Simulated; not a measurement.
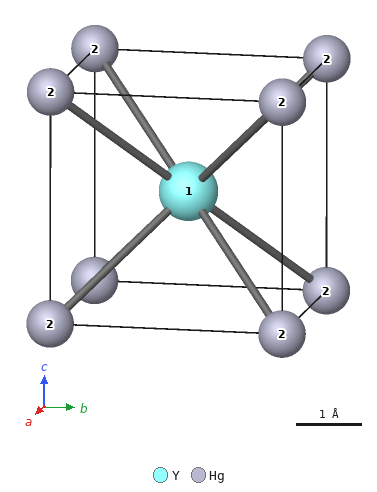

Figure 1. The structure as given in the input (ball-and-stick view of the cell of the calculation, seen slightly off an axis; atoms are numbered from 1 in the order of the input).

## YHg: field-gradient calculation

YHg (2 atoms in the cell), computed with DFT, LDA, PAW with the program's default frozen-core files, scalar-relativistic, no spin polarisation.

The structure derives from an entry of the Crystallography Open Database. It belongs to a series of runs on one base structure; here: equal xy, yz and zx shear strains of -1 %, PAW files. Figures and captions count atoms from 1; the log counts them from 0 in places.

The program's output
```
Y, Hg: output.efg is read without spin–orbit coupling, which moves field gradients at and beside such atoms by some per cent and up to a factor of two; PAW files take it under magnetization.noncollinear and magnetization.spin_orbit
Engine: dft, aarch64-unknown-linux-gnu
Pseudopotentials: kind: paw
Pseudopotential: Y, paw, valence charge 11, recommended cutoff 420 eV (normal), Y.paw
Pseudopotential: Hg, paw, valence charge 20, recommended cutoff 420 eV (normal), Hg.paw
Functional definition: SPW92
  exchange = slater_x
  correlation = pw_c
Crystal: 2 atoms, lattice volume = 49.914 Å³
Basis set: ecut = 420 eV, 979 PW (Γ)
Bands: 20, of which v1, the nominal top of the filled ones, is band 16 counted from 1 (15 counted from 0)
Symmetry: 12 space group operations
Space group: R-3m (ITA 166), of the structure as read, at distance tolerance 3.7e-5 Å
k-points: 146 of 1331
Non-local potential: Y, projectors of the file, l = 0: 3, l = 1: 2, l = 2: 2, l = 3: 1
Non-local potential: Hg, projectors of the file, l = 0: 3, l = 1: 2, l = 2: 2, l = 3: 1
PAW form: soft (Blöchl's): semilocal exchange-correlation on the pseudo side does not see the compensation charge
PAW frozen core: Y, regenerated for the run's functional, and the local potential with it (the file was generated under x = pbe(κ = 0.804, μ = 0.2195149727645171), c = pbe(β = 0.06672455060314922))
PAW frozen core: Hg, regenerated for the run's functional, and the local potential with it (the file was generated under x = pbe(κ = 0.804, μ = 0.2195149727645171), c = pbe(β = 0.06672455060314922))
PAW one-centre angular grid: Y, 590 points (default); XC on 64 Gauss nodes
PAW one-centre angular grid: Hg, 590 points (default); XC on 64 Gauss nodes
Initial density: superposition of atomic densities (neutral atoms: chi_scale 0, normalization atom), corrected by the library's trained network
Initial wavefunctions: pseudopotential atomic-orbital guess
Functional: x = slater, c = lda
SCF iter   1: F=—  HF=-17269.282531 eV  |F-HF|=—  |Δ(HF+E_count)|=         —  Δρ=5.51e-3  dr2=6.87e-3  ethr=1.77e-3  ⟨swp⟩=5.7  Hψ=11912  notcnv=0
preconditioner: auto → Kerker (q_TF=auto, 2.520 Å⁻¹)  [metal: Δε(μ)=0.011 eV  Ē_g=13.144 eV  σ=0.080 eV  W_gap=0.03  n_scr=18 (ndim 8)  ℏωp=24.1 eV  f_vac=0.000  D(μ)=2.14/eV (n_scr^D=18)]
SCF iter   2: F=—  HF=-17269.281919 eV  |F-HF|=—  |Δ(HF+E_count)|=   6.13e-4  Δρ=2.83e-3  dr2=1.40e-3  ethr=2.22e-5  ⟨swp⟩=2.1  Hψ=4855  notcnv=0
SCF iter   3: F=—  HF=-17269.281562 eV  |F-HF|=—  |Δ(HF+E_count)|=   3.56e-4  Δρ=4.55e-4  dr2=4.56e-5  ethr=4.50e-6  ⟨swp⟩=2.2  Hψ=4066  notcnv=0
SCF iter   4: F=—  HF=-17269.281564 eV  |F-HF|=—  |Δ(HF+E_count)|=   1.43e-6  Δρ=9.29e-5  dr2=3.80e-6  ethr=1.47e-7  ⟨swp⟩=2.1  Hψ=4341  notcnv=0
SCF iter   5: F=—  HF=-17269.281564 eV  |F-HF|=—  |Δ(HF+E_count)|=   4.08e-7  Δρ=2.34e-5  dr2=3.67e-7  ethr=1.23e-8  ⟨swp⟩=2.7  Hψ=4653  notcnv=0
SCF iter   6: F=-17269.281564 eV  HF=-17269.281564 eV  |F-HF|=2.03e-9  |Δ(HF+E_count)|=   3.43e-8  Δρ=4.67e-6  dr2=9.12e-9  ethr=3.23e-10  ⟨swp⟩=7.6  Hψ=15839  notcnv=0
SCF 1 converged in 6 iterations: F = -17269.281564 eV  dr2 = 9.12e-9
  greatest PAW one-centre occupation: 1.000 electrons in one spin orbital (limit 2), on the Hg atom at site 1 (counted from 0), in its partial waves of l = 0
```

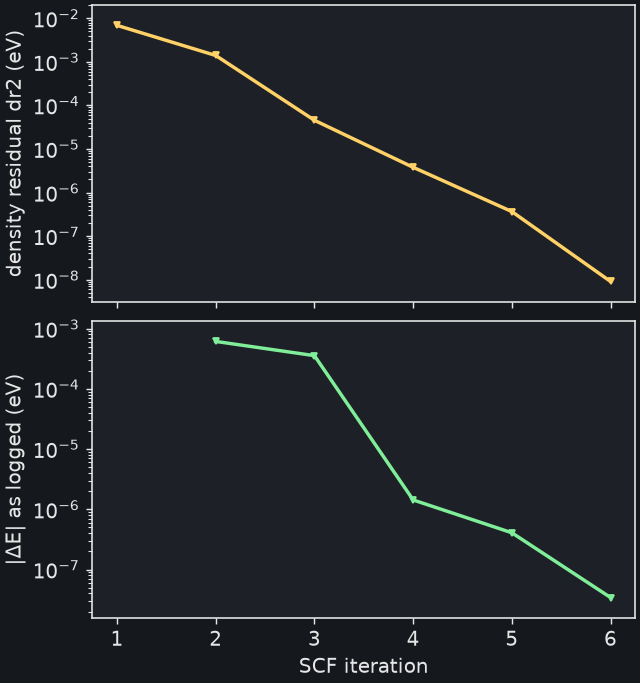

Figure 2. Convergence of the self-consistent field: density residual dr2 and size of the energy change against the SCF iteration. The residual falls at every step.

```
SCF converged after 6 iterations
Free energy (F): -17269.281564 eV
Harris-Foulkes:  -17269.281564 eV  (|F-HF|=2.03e-9)
Internal energy: -17269.236008 eV  (E = F + TS)
E sigma→0 (E₀):  -17269.258786 eV
Entropy (-TS):   -0.045556 eV (-22.778 meV/atom)
Fermi energy:    13.572768 eV
--- Per-component energies (eV) ---
  E_band       = -505.626722
  E_kinetic    = 909.934456
  E_local      = -3338.749665  (includes V_loc(G=0)·N_el)
  E_nonlocal   = 130.851294
  E_hartree    = 1378.363360
  E_xc         = -392.297728
  E_vxc        = -462.658609  (∫ρ·V_xc dr)
  E_paw        = -12377.723438  (= ΣΔE_a)
  E_vpaw       = -501.729500  (= ΣTr[D̂ρ^β])
  E_aug_tail   = 0.000839  (compensation charges beyond the density's cutoff)
  E_ewald      = -3580.520805
  E_core_change = 0.905679  (= ΣΔE_core)
  E_smearing   = -0.045556  (= −TS)
  E_closure    = 0.000000  (closes the sum)
  Σ components = -17269.281564   (vs F -17269.281564, Δ=0.00e0)
--- Forces (eV/Å), atoms counted from 1 ---
  atom   1  Y      0.00000000     0.00000000    -0.00000000
  atom   2  Hg     0.00000000    -0.00000000    -0.00000000
  max |Σ_I F_I| component: 2.37e-30 eV/Å
--- Stress (GPa, compression-positive) ---
       -3.463059       0.351282       0.351282
        0.351282      -3.463059       0.351282
        0.351282       0.351282      -3.463059
  P = ⅓ Tr σ = -3.4631 GPa (-34.631 kbar)
--- PAW observables at the nuclei: V_zz in 10²¹ V/m², potentials from the cell's mean, atoms counted from 1 ---
  atom   1  Y  V_zz =    -0.333970   η = 0.0000   by run symmetry: allowed
            electrostatic potential = -5719.666887 V   contact ρ = 441932.925217 e/Å³
  atom   2  Hg V_zz =    +0.486126   η = 0.0000   by run symmetry: allowed
            electrostatic potential = -16793.578376 V   contact ρ = 14075671.912741 e/Å³
--- Band table (eV; the first three rows and the last of 146) ---
  k-point 0: bands = ["-102.0387", "-50.3031", "-50.2926", "-50.2926", "-29.4368", "-9.3668", "-9.3603", "-9.3603", "5.5687", "5.8236", "5.8236", "6.3761", "6.4149", "6.4149", "13.8370", "13.8370", "17.3715", "17.3715", "17.3848", "17.9935"]
  k-point 1: bands = ["-102.0387", "-50.3032", "-50.2927", "-50.2926", "-29.4355", "-9.3846", "-9.3628", "-9.3588", "5.6832", "5.8357", "5.8702", "6.3719", "6.4053", "6.4158", "13.7953", "13.8171", "16.6803", "16.6989", "17.3523", "17.4388"]
  k-point 2: bands = ["-102.0387", "-50.3034", "-50.2931", "-50.2925", "-29.4319", "-9.4421", "-9.3594", "-9.3550", "5.8687", "5.8944", "6.1244", "6.3553", "6.3797", "6.4243", "13.4516", "13.7626", "15.8859", "15.9250", "16.7723", "17.2968"]
  k-point 145: bands = ["-102.0386", "-50.3053", "-50.2948", "-50.2948", "-29.3897", "-9.5549", "-9.5549", "-9.5548", "6.0681", "6.0849", "6.0879", "6.8001", "6.8009", "10.6692", "11.6518", "11.6957", "12.6117", "17.8927", "17.9341", "18.4626"]
```

File rho_z.tsv
```
# z_ang	rho[e/angstrom^3]
# format = dft-planar-average/11
# lattice	3.682000000	-0.018410000	-0.018410000
# lattice	-0.018410000	3.682000000	-0.018410000
# lattice	-0.018410000	-0.018410000	3.682000000
# sites	2
# site	39	1.822590000	1.822590000	1.822590000
# site	80	0.000000000	0.000000000	0.000000000
0.000000	1.400250e0
0.147284	1.315178e0
0.294567	1.095038e0
0.441851	8.176774e-1
0.589135	5.598679e-1
0.736418	3.732962e-1
0.883702	2.804160e-1
1.030986	2.706396e-1
1.178269	3.181495e-1
1.325553	4.019685e-1
1.472837	4.911094e-1
1.620121	5.553384e-1
1.767404	5.846159e-1
1.914688	5.846159e-1
2.061972	5.553384e-1
2.209255	4.911094e-1
2.356539	4.019685e-1
2.503823	3.181495e-1
2.651106	2.706396e-1
2.798390	2.804160e-1
2.945674	3.732962e-1
3.092957	5.598679e-1
3.240241	8.176774e-1
3.387525	1.095038e0
3.534808	1.315178e0
```

File v_z.tsv
```
# z_ang	v_es[eV]	v_tot[eV]
# format = dft-planar-average/11
# xc	lda
# density_cutoff_ev	1680
# datasets	Y=:simpson_from_first_knot:soft:shift=-1529426	Hg=:simpson_from_first_knot:soft:shift=-2330627
# lattice	3.682000000	-0.018410000	-0.018410000
# lattice	-0.018410000	3.682000000	-0.018410000
# lattice	-0.018410000	-0.018410000	3.682000000
# sites	2
# site	39	1.822590000	1.822590000	1.822590000
# site	80	0.000000000	0.000000000	0.000000000
0.000000	5.444300e0	-6.814139e0
0.147284	5.601046e0	-6.547674e0
0.294567	6.091926e0	-5.745832e0
0.441851	6.947530e0	-4.437401e0
0.589135	8.119402e0	-2.768403e0
0.736418	9.346905e0	-1.111421e0
0.883702	1.002932e1	-1.613215e-1
1.030986	9.550897e0	-5.856362e-1
1.178269	8.077240e0	-2.207302e0
1.325553	6.278529e0	-4.286936e0
1.472837	4.638084e0	-6.240956e0
1.620121	3.432502e0	-7.698413e0
1.767404	2.801917e0	-8.463297e0
1.914688	2.801917e0	-8.463297e0
2.061972	3.432502e0	-7.698413e0
2.209255	4.638084e0	-6.240956e0
2.356539	6.278529e0	-4.286936e0
2.503823	8.077240e0	-2.207302e0
2.651106	9.550897e0	-5.856362e-1
2.798390	1.002932e1	-1.613215e-1
2.945674	9.346905e0	-1.111421e0
3.092957	8.119402e0	-2.768403e0
3.240241	6.947530e0	-4.437401e0
3.387525	6.091926e0	-5.745832e0
3.534808	5.601046e0	-6.547674e0
```

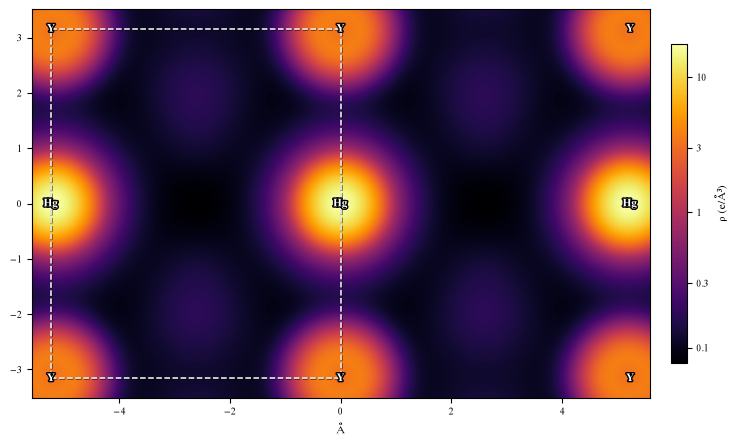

Figure 3. Valence electron density on the (100) plane of the conventional cell. Y–Hg (3.16 Å): ρ at the midpoint is about 0.17 e/Å³. Away from the nuclei the density in this plane falls to 0.08 e/Å³ at its lowest. In a PAW calculation such maps are meaningful between the atoms, not at the nuclei.

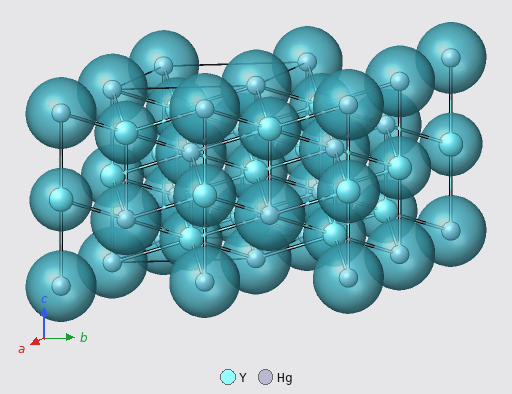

Figure 4. Isosurface of the valence pseudo-density at 0.3 e/Å³ (cyan), seen slightly off an axis. Sticks mark near contacts. The outline is the cell set on symmetry axes. At this value the density breaks into separate islands; it holds about 85 % of the electrons treated as valence (semicore included). It is pinched off along the Y–Hg (3.16 Å) and Y–Hg (3.20 Å) contacts. On the grid the lowest density along these lines, outside the cores, is 0.16 e/Å³ (Y–Hg, 3.16 Å) and 0.15 e/Å³ (Y–Hg, 3.20 Å).

The run was set up as follows.

Input
```yaml
crystal:
  lattice:
    - [3.682, -0.01841, -0.01841]
    - [-0.01841, 3.682, -0.01841]
    - [-0.01841, -0.01841, 3.682]
  atoms:
    - { symbol: "Y", position: [0.5, 0.5, 0.5] }
    - { symbol: Hg, position: [0.0, 0.0, 0.0] }
kpoints:
  mp_grid: { grid: [11, 11, 11] }
scf:
  occupations: { method: fermi_dirac, width: 0.08 }
hamiltonian:
  xc: lda
  pseudopotentials: { kind: paw }
output:
  forces: true
  stress: true
  eigenvalues: true
  efg: { contact_densities: true }
  write_density: true
  write_potential: true
  elf: true
  volumetric_format: npy
```

Launched with:
```bash
dft run input.yaml --threads 1 --pin off --max-ram 3072MiB --backend cpu --events-out ev --progress --plain --runs-dir out
```

Summary

```tsv
quantity	value
outcome	converged
space group (tolerance 0.01 Å)	R-3m (166)
electrons treated	31
free energy	−17269.2816 eV
Fermi energy	13.573 eV
pressure	−3.46 GPa
field gradient V_zz (10²¹ V/m²)	Y −0.33, Hg 0.49
largest force (length of the vector)	under 0.001 eV/Å
hardware	1 thread of Arm Neoverse V2, 24 GiB of memory available, shared host
wall time	11 s
peak memory	0.46 GiB
```

The program warns: the field gradients leave out spin–orbit coupling. Spin–orbit coupling is left out, which matters for Hg.
